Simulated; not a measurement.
# Phonons of MgS, coloured by their Grüneisen parameters

MgS (space group Fm3̄m, No. 225); a = 5.152 Å. Phonons computed with PBE+D3(BJ) in Quantum ESPRESSO and phonopy from the forces in 3 × 3 × 3 supercells with displaced atoms (a plane-wave cutoff of 612 eV and 6 × 6 × 6 k-points for the unit cell).

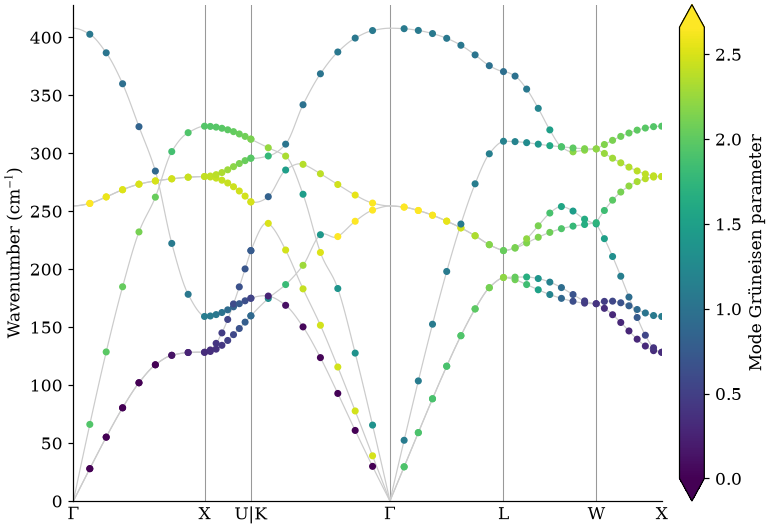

The Grüneisen parameter of a mode, −d ln ω / d ln V, tells how its frequency responds to a change of volume; here it comes from phonons at 98.5 and 101.5 % of the volume. Apart from Γ itself it runs on this path from −0.03 (between Γ and X, about 38 % of the way from Γ, 80.4 cm⁻¹) to 2.70 (between Γ and K, about 25 % of the way from Γ, 241 cm⁻¹).

Wall times in the study that this comes from, which may hold more runs than are used here (PBE+D3(BJ), MgS, cutoff 45 Ry), on shared hosts:

| program | run | atoms | k-mesh | supercell | hardware | runs | wall time |
| --- | --- | --- | --- | --- | --- | --- | --- |
| Quantum ESPRESSO's pw.x | SCF | 2 | 6×6×6 | – | 4 MPI ranks of Intel Xeon 6975P-C (Granite Rapids) | 1 | 2.2 s |
| Quantum ESPRESSO's pw.x | cell relaxation | 2 | 8×8×8 | – | 4 MPI ranks of Intel Xeon 6975P-C (Granite Rapids) | 1 | 8.2 s |
| Quantum ESPRESSO's pw.x | SCF | 2 | 8×8×8 | – | 4 MPI ranks of Intel Xeon 6975P-C (Granite Rapids) | 6 | 2.8 to 2.9 s each |
| Quantum ESPRESSO's ph.x | phonons by linear response | 2 | 8×8×8 | – | 4 MPI ranks of Intel Xeon 6975P-C (Granite Rapids) | 6 | 29 to 32 s each |
| Quantum ESPRESSO's pw.x | SCF | 54 in the unit cell | 2×2×2 | 3×3×3 | 2 MPI ranks of Intel Xeon 6975P-C (Granite Rapids) | 7 | 16 to 17 min each |
| Quantum ESPRESSO's d3hess.x | Hessian of the dispersion term | 2 | 8×8×8 | – | 1 thread of Intel Xeon 6975P-C (Granite Rapids) | 5 | 1.7 to 1.8 s each |

Each time is that of one step. Some steps read the files of earlier runs, which need not all be listed here.

[This study's Quantum ESPRESSO runs used version 7.5.]
